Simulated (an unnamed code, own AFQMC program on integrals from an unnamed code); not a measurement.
# FeN+ (triplet): quantum Monte Carlo beside coupled cluster, def2-TZVP, part 2 of 2

unnamed code, Gaussian basis, and an in-house AFQMC program on its integrals; all values are calculated; def2-TZVP, frozen cores. The steps go on from the part before.

## (12) Phaseless AFQMC, CISD trial on UHF

It reads the integrals that the CCSD(T) run on this determinant wrote.

The run is started by

```sh
> afqmc ham --method phaseless --trial cisd --walkers 3600 --populations 20 --least-time 60 --time-step 0.005 --steps-per-block 50 --equilibration-blocks 40 --max-blocks 4000 --target-error 0.00021 --factor-cut 1e-05 --start spin_pure --seed 8106 --release-times 0.24,0.6,1.2,2,3,4.2 --release-step 0.04 --release-every 3 --taylor-order 6
```

What it wrote:

```text
orbitals 66  electrons 7 5  factors 516 of 634
reference energy -1316.55596156 Eh
CCSD correlation -0.31073778 Eh in 23 cycles, weight of the determinant in the CISD state 0.7483
energy of the start -1316.740615 Eh
 block  time / (1/Eh)  mean weight  energy / Eh
     1     0.250  1.0011  -1316.832110
     2     0.500  1.0009  -1316.862266
     3     0.750  1.0002  -1316.877344
     4     1.000  1.0003  -1316.885762
     5     1.250  0.9998  -1316.891839
     6     1.500  1.0002  -1316.896062
     7     1.750  1.0001  -1316.896881
     8     2.000  0.9997  -1316.895514
     9     2.250  0.9997  -1316.896310
    10     2.500  0.9995  -1316.901361
    13     3.250  1.0000  -1316.902510
    16     4.000  1.0001  -1316.904284
    19     4.750  0.9999  -1316.900400
    22     5.500  1.0003  -1316.900203
    25     6.250  1.0005  -1316.900798
    28     7.000  1.0001  -1316.901970
    31     7.750  1.0003  -1316.899277
    34     8.500  0.9997  -1316.894805
    37     9.250  1.0005  -1316.898034
    40    10.000  0.9998  -1316.896228
    43    10.750  1.0003  -1316.895027
    46    11.500  0.9996  -1316.895910
    49    12.250  0.9998  -1316.898728
    52    13.000  0.9998  -1316.896924
    55    13.750  1.0002  -1316.896966
    58    14.500  0.9999  -1316.895829
    61    15.250  1.0006  -1316.895193
    64    16.000  1.0001  -1316.892235
    67    16.750  1.0004  -1316.892696
    70    17.500  0.9989  -1316.900945
    73    18.250  1.0000  -1316.896970
    76    19.000  0.9996  -1316.892295
    79    19.750  1.0005  -1316.892745
    82    20.500  0.9994  -1316.892769
    85    21.250  1.0003  -1316.891545
    88    22.000  1.0005  -1316.892683
    91    22.750  0.9996  -1316.890448
    94    23.500  1.0000  -1316.893108
    97    24.250  0.9992  -1316.890363
   100    25.000  1.0004  -1316.894997
   103    25.750  1.0000  -1316.891463
   106    26.500  1.0003  -1316.893005
   109    27.250  0.9997  -1316.894817
   112    28.000  1.0000  -1316.892883
   115    28.750  1.0001  -1316.897946
   118    29.500  1.0003  -1316.893420
   121    30.250  0.9999  -1316.897024
   124    31.000  1.0002  -1316.890919
   127    31.750  1.0004  -1316.897629
   130    32.500  1.0000  -1316.891711
   133    33.250  0.9994  -1316.891936
   136    34.000  1.0004  -1316.888621
   139    34.750  1.0000  -1316.892978
   142    35.500  0.9996  -1316.898625
   145    36.250  0.9992  -1316.897213
   148    37.000  1.0002  -1316.892009
   151    37.750  0.9997  -1316.890538
   154    38.500  1.0001  -1316.895227
   157    39.250  1.0002  -1316.891882
error from the spread of 20 populations
released: time / (1/Eh)  energy / Eh  error  mean overlap
  0.24  -1316.896088  0.000574  0.9964
  0.60  -1316.898011  0.000403  0.9943
  1.20  -1316.898225  0.000523  0.9904
  2.00  -1316.899218  0.000998  0.9815
  3.00  -1316.900822  0.002497  0.9714
  4.20  -1316.892791  0.002770  0.9916
energy -1316.893814 +/- 0.000409 Eh
```

Energy -35834.5062 ± 0.0111 eV. Caveats: constraint bias not in the error; error above the target; large difference.

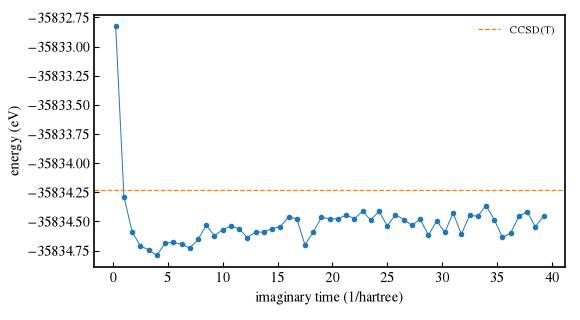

Block energies along the walk.

## (13) Phaseless AFQMC, single-determinant trial on UHF

It reads the integrals that the CCSD(T) run on this determinant wrote.

The run is started by

```sh
> afqmc ham --method phaseless --trial hf --walkers 3600 --populations 20 --least-time 40 --time-step 0.005 --steps-per-block 20 --equilibration-blocks 160 --max-blocks 4000 --target-error 0.0010500000000000002 --factor-cut 1e-05 --start spin_pure --seed 7318 --taylor-order 6
```

What it wrote:

```text
orbitals 66  electrons 7 5  factors 516 of 634
reference energy -1316.55596156 Eh
CCSD correlation -0.31073778 Eh in 23 cycles, weight of the determinant in the CISD state 0.7483
energy of the start -1316.582170 Eh
 block  time / (1/Eh)  mean weight  energy / Eh
     1     0.100  1.0025  -1316.707004
     2     0.200  1.0027  -1316.775704
     3     0.300  1.0030  -1316.817280
     4     0.400  1.0025  -1316.847127
     5     0.500  1.0018  -1316.861740
     6     0.600  1.0016  -1316.877648
     7     0.700  1.0013  -1316.889753
     8     0.800  1.0008  -1316.898326
     9     0.900  1.0004  -1316.899006
    10     1.000  1.0007  -1316.903025
    13     1.300  0.9998  -1316.906517
    19     1.900  0.9999  -1316.924765
    25     2.500  0.9997  -1316.920820
    31     3.100  1.0000  -1316.923006
    37     3.700  1.0000  -1316.919495
    43     4.300  0.9997  -1316.917885
    49     4.900  1.0001  -1316.915386
    55     5.500  1.0005  -1316.925554
    61     6.100  1.0001  -1316.915653
    67     6.700  1.0000  -1316.906741
    73     7.300  0.9996  -1316.912363
    79     7.900  0.9999  -1316.913987
    85     8.500  0.9997  -1316.898255
    91     9.100  0.9997  -1316.907324
    97     9.700  0.9998  -1316.897567
   103    10.300  1.0000  -1316.896015
   109    10.900  1.0001  -1316.902873
   115    11.500  0.9998  -1316.903217
   121    12.100  1.0000  -1316.910340
   127    12.700  1.0002  -1316.908656
   133    13.300  1.0007  -1316.898629
   139    13.900  1.0003  -1316.905545
   145    14.500  0.9993  -1316.900768
   151    15.100  1.0008  -1316.907286
   157    15.700  1.0001  -1316.904590
   163    16.300  0.9998  -1316.898752
   169    16.900  1.0004  -1316.899799
   175    17.500  0.9998  -1316.913038
   181    18.100  0.9997  -1316.899632
   187    18.700  1.0000  -1316.911768
   193    19.300  1.0007  -1316.911861
   199    19.900  1.0000  -1316.904102
   205    20.500  1.0002  -1316.910855
   211    21.100  0.9998  -1316.905278
   217    21.700  0.9998  -1316.898748
   223    22.300  1.0004  -1316.889252
   229    22.900  0.9999  -1316.899937
   235    23.500  0.9996  -1316.907369
   241    24.100  0.9995  -1316.910572
   247    24.700  1.0002  -1316.908878
   253    25.300  1.0000  -1316.898285
   259    25.900  1.0004  -1316.899971
   265    26.500  1.0003  -1316.901263
error from the spread of 20 populations
energy -1316.902305 +/- 0.001049 Eh
```

Energy -35834.7373 ± 0.0285 eV. Caveats: constraint bias not in the error; large difference.

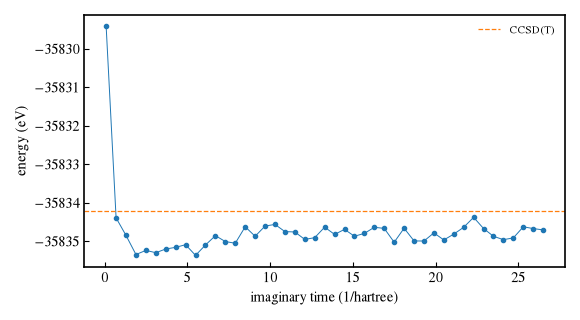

Block energies along the walk.

## (14) CCSD(T) on ROHF

in.yaml reads:

```yaml
crystal:
  periodic: [false, false, false]
  atoms:
    - {symbol: Fe, position_ang: [0.000000, 0.000000, 0.000000]}
    - {symbol: N, position_ang: [0.000000, 0.000000, 1.727600]}
basis:
  gaussian: {orbitals: def2-TZVP}
total_charge: 1
magnetization: {spin_polarized: false, initial_magnetization: 2}
correlation: {method: ccsd_t, electrons: outside_noble_gas, hamiltonian_folder: ham}
```

The run is started by

```sh
> dft run in.yaml --threads 1 --pin off --events-out ev --progress --plain --max-ram 16896MiB --backend cuda --devices 0, --max-vram 18GiB
```

What it wrote, shortened:

```text
Functional definition: HF
  name "HF"
  cite "Fock, Z. Phys. 61, 126 (1930) doi:10.1007/BF01340294"
  parent pbe
[...]
634 factors; integrals over basis functions are off by at most 1.2e-3 eV
[...]
mean field -35820.23213157 eV, -1316.3692510099 hartree, gradient 3.2e-6 eV, S^2 2.000000; 59 other end points of the search recorded, 0 dependent functions left out
[...]
determinant -35820.23213157 eV, -1316.3692510099 hartree, with singles and doubles -35830.52959932 eV, -1316.7476759697 hartree
determinant -35819.75348362 eV, -1316.3516610220 hartree, with singles and doubles -35831.37940878 eV, -1316.7789058914 hartree
determinant -35819.72484418 eV, -1316.3506085422 hartree, with singles and doubles -35831.37449954 eV, -1316.7787254802 hartree
determinant -35819.64341000 eV, -1316.3476158911 hartree, with singles and doubles -35831.32669030 eV, -1316.7769685231 hartree
[...]
determinant -35819.75348362 eV, -1316.3516610220 hartree, with singles and doubles -35831.31290381 eV, -1316.7764618789 hartree
determinant -35817.35341703 eV, -1316.2634602017 hartree, with singles and doubles -35833.02870045 eV, -1316.8395162425 hartree
unrestricted determinant -35825.31278452 eV, -1316.5559615619 hartree, S^2 4.2147
10 core orbitals not correlated: weight in the atoms' cores, before any rotation towards them, 0.999 or more for the frozen orbitals, at most 0.001 for the correlated occupied ones
reference -35817.35341703 eV, -1316.2634602017 hartree; 7, 5 occupied and 59, 61 virtual orbitals, 634 factors
second order -17.78584507 eV of doubles, -0.06833077 eV of singles
cycle   1  -15.67526932 eV  change    1.4e-5 eV  update   4.6e-6
cycle   2  -15.67527573 eV  change   -6.4e-6 eV  update   3.7e-6
perturbative correction -0.98714392 eV, -0.0362768699 hartree
WARN: the results are in doubt because among natural orbitals full CI differs from the method by -0.187 eV
Total energy: -35834.01583668 eV, -1316.8757928297 hartree
In doubt: among natural orbitals full CI differs from the method by -0.187 eV
```

Run time: 79 s. Hardware: 1 × NVIDIA H100 80GB HBM3 with 1 thread of AMD EPYC 7R13 (Zen 3), shared host; peak host memory 1.6 GiB.

From the report: correlation -16.6624 eV; T1 0.162; largest double amplitude 0.19. Mind the lines of doubt at the end of the log.

This run also writes the integrals to the folder ham.

## (15) CCSDT(Q) on ROHF

in.yaml, as its differences from that of step 14:

```diff
@@ -9,2 +9,2 @@
 magnetization: {spin_polarized: false, initial_magnetization: 2}
-correlation: {method: ccsd_t, electrons: outside_noble_gas, hamiltonian_folder: ham}
+correlation: {method: ccsdt_q, electrons: outside_noble_gas}
```

Same command.

What it wrote, shortened:

```text
Functional definition: HF
  name "HF"
  cite "Fock, Z. Phys. 61, 126 (1930) doi:10.1007/BF01340294"
  parent pbe
[...]
1090 factors; integrals over basis functions are off by at most 1.6e-7 eV
[...]
mean field -35820.23216822 eV, -1316.3692523568 hartree, gradient 2.5e-6 eV, S^2 2.000000; 60 other end points of the search recorded, 0 dependent functions left out
[...]
determinant -35820.23216822 eV, -1316.3692523568 hartree, with singles and doubles -35830.52950782 eV, -1316.7476726072 hartree
determinant -35819.75352161 eV, -1316.3516624183 hartree, with singles and doubles -35831.38003618 eV, -1316.7789289478 hartree
determinant -35819.72488384 eV, -1316.3506099994 hartree, with singles and doubles -35831.37455011 eV, -1316.7787273384 hartree
determinant -35819.64344972 eV, -1316.3476173508 hartree, with singles and doubles -35831.32673842 eV, -1316.7769702914 hartree
[...]
determinant -35819.75352161 eV, -1316.3516624183 hartree, with singles and doubles -35831.31294924 eV, -1316.7764635485 hartree
determinant -35817.35345224 eV, -1316.2634614956 hartree, with singles and doubles -35833.02873239 eV, -1316.8395174160 hartree
[...]
unrestricted determinant -35825.31281126 eV, -1316.5559625446 hartree, S^2 4.2147
10 core orbitals not correlated: weight in the atoms' cores, before any rotation towards them, 0.999 or more for the frozen orbitals, at most 0.001 for the correlated occupied ones
reference -35817.35345224 eV, -1316.2634614956 hartree; 7, 5 occupied and 59, 61 virtual orbitals, 1090 factors
second order -17.78585834 eV of doubles, -0.06833041 eV of singles
cycle   1  -15.67526413 eV  change    1.6e-5 eV  update   1.0e-1
[...]
cycle  51  -16.87726964 eV  change   -1.1e-7 eV  update   2.1e-7
perturbative correction -0.49782951 eV, -0.0182948970 hartree
WARN: these amplitudes may be one of several solutions (largest doubles amplitude 0.28, level shift 2.83 eV)
Total energy: -35834.72855138 eV, -1316.9019846120 hartree
```

Run time: 2.4 min. Hardware: 1 × NVIDIA H100 80GB HBM3 with 1 thread of AMD EPYC 7R13 (Zen 3), shared host; peak host memory 1.6 GiB.

From the report: correlation -17.3751 eV; T1 0.133; largest double amplitude 0.28. The report flags that the cluster equations may have other roots.

## (16) Free-projection AFQMC, CISD trial on ROHF

It reads the integrals that the CCSD(T) run on this determinant wrote.

The run is started by

```sh
> afqmc ham --method free --trial cisd --walkers 3600 --time-step 0.03 --max-blocks 4000 --target-error 0.00042 --factor-cut 1e-05 --seed 1730 --times 0,0.21,0.42,0.81,1.2,1.8,2.4,3 --taylor-order 8
```

What it wrote:

```text
orbitals 66  electrons 7 5  factors 516 of 634
reference energy -1316.26346020 Eh
CCSD correlation -0.57605449 Eh in 25 cycles, weight of the determinant in the CISD state 0.4603
repeat  energy at the last time / Eh  error
    10  -1316.889662  0.002068
    20  -1316.890951  0.001584
time / (1/Eh)  energy / Eh  error  mean overlap
  0.00  -1316.839549  0.000676  2.1726
  0.21  -1316.859248  0.000621  2.1782
  0.42  -1316.868400  0.000603  2.1902
  0.81  -1316.877999  0.000791  2.2038
  1.20  -1316.883242  0.000666  2.2232
  1.80  -1316.885079  0.001117  2.2689
  2.40  -1316.889700  0.001268  2.3039
  3.00  -1316.890543  0.001555  2.3399
energy -1316.890543 +/- 0.001555 Eh
```

Energy -35834.4172 ± 0.0423 eV. The run doesn't count as converged. Caveats: remainder of the start not in the error; start not forgotten; error above the target; large difference.

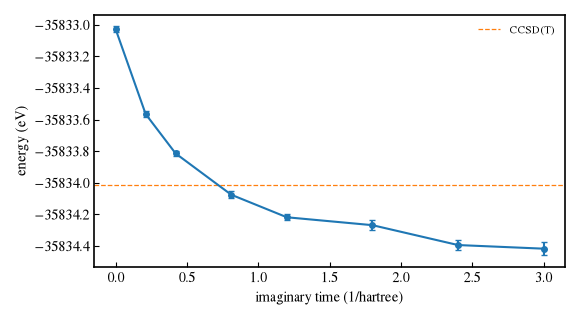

Energy against projection time, with error bars.

## (17) AFQMC on the ladder

On the UHF determinant, counted from CCSDT(Q) (a yardstick, not exact):

| level | energy (eV) | from CCSDT(Q) (kJ/mol) | statistical error (kJ/mol) |
| --- | --- | --- | --- |
| HF | -35825.3128 | +897.8 |  |
| MP2 | -35832.5919 | +195.4 |  |
| CCSD | -35833.7684 | +81.9 |  |
| CCSD(T) | -35834.2289 | +37.5 |  |
| CCSDT(Q) | -35834.6176 | 0.0 |  |
| Phaseless AFQMC, CISD trial, step 0.005, 3600 walkers | -35834.5062 | +10.7 | 1.1 |
| Phaseless AFQMC, single-determinant trial, step 0.005, 3600 walkers | -35834.7373 | -11.5 | 2.8 |

The functionals' totals stand on their own zeros and serve differences with other points: PBE -35858.646 eV; r2SCAN -35865.258 eV; PBE0 -35858.534 eV; B3LYP -35867.227 eV; wB97M-V -35863.752 eV; B2PLYP -35857.243 eV.

## (18) Summary of results

The summary covers parts 1 to 2.

```
                                                      quantity               value
                                  CCSD(T) on UHF from CCSDT(Q)        +37.5 kJ/mol
              Phaseless AFQMC, CISD trial on UHF from CCSDT(Q)  +10.7 ± 1.1 kJ/mol
Phaseless AFQMC, single-determinant trial on UHF from CCSDT(Q)  -11.5 ± 2.8 kJ/mol
```

What this shows: On UHF the phaseless walk with the CISD trial lies +10.7 kJ/mol from CCSDT(Q), 10 times its error bar. A single-determinant trial moves the result by -22.3 kJ/mol. Error bars are statistical and leave out the constraint, the time step and what remains of the start.
